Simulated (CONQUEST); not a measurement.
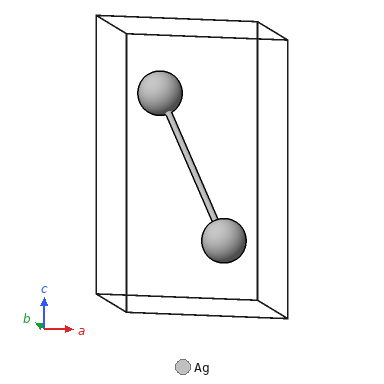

System: Ag, space group P6_3/mmc (No. 194). The picture shows the conventional cell.

Starting cell:
```yaml
crystal:
  lattice:
    - [2.93000, 0.00000, 0.00000]
    - [0.00000, 4.79000, 0.00000]
    - [0.00000, 0.00000, 5.07491]
  atoms:
    - { symbol: Ag, position: [0.00000, 0.75000, 0.33333] }
    - { symbol: Ag, position: [0.50000, 0.75000, 0.83333] }
    - { symbol: Ag, position: [0.00000, 0.25000, 0.66667] }
    - { symbol: Ag, position: [0.50000, 0.25000, 0.16667] }
```

How it was computed, with CONQUEST 1.3: DFT in numerical atomic orbitals with pseudopotentials, no spin polarisation; energies at scaled volumes of the given cell, shape and fractions fixed, counted from the fit's minimum, third-order Birch-Murnaghan fit. Level: PBE.

- k mesh: 7×4×4
- occupations: Fermi–Dirac
- smearing width: 0.05 eV
- potentials: PseudoDojo NC PBE
- program settings: basis DZP, grid points 32,48,48

Predict the energy and pressure against volume. The volume takes the values 16.74, 17.09, 17.45, 17.81, 18.16, 18.52, 18.87 Å³/atom.

A third-order Birch–Murnaghan fit gives V0 = 18.04 Å³/atom, B0 = 87.3 GPa and B′ = 5.4. The energy is 29.88 meV/atom at volume 16.74 Å³/atom and 9.66 meV/atom at 18.87 Å³/atom; the lowest computed point is at volume 18.16 Å³/atom (0.28 meV/atom), and no other minimum shows. The pressure falls from 8.02 GPa at volume 16.74 Å³/atom to −3.50 GPa at 18.87 Å³/atom, and changes sign near 18.03 Å³/atom.

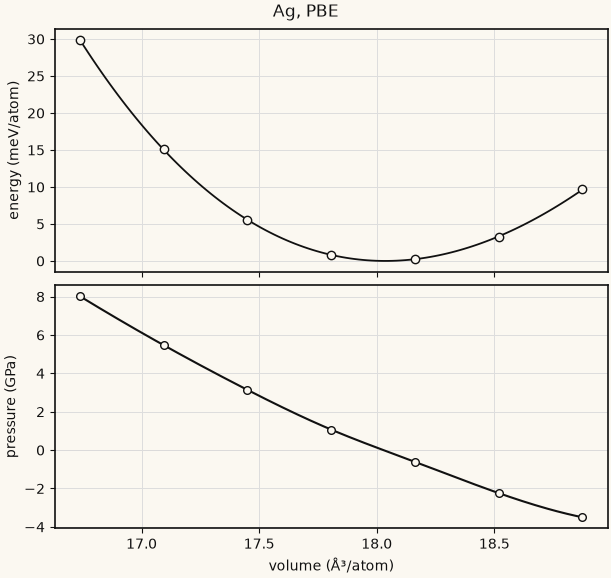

Limits of the calculation: shape and atomic fractions are frozen while scaling, which makes layered, chain and framework solids too stiff.

The PBE equation of state behind this took 4.9 min on one thread of Intel Xeon 6975P-C (Granite Rapids). The host was shared with other jobs.
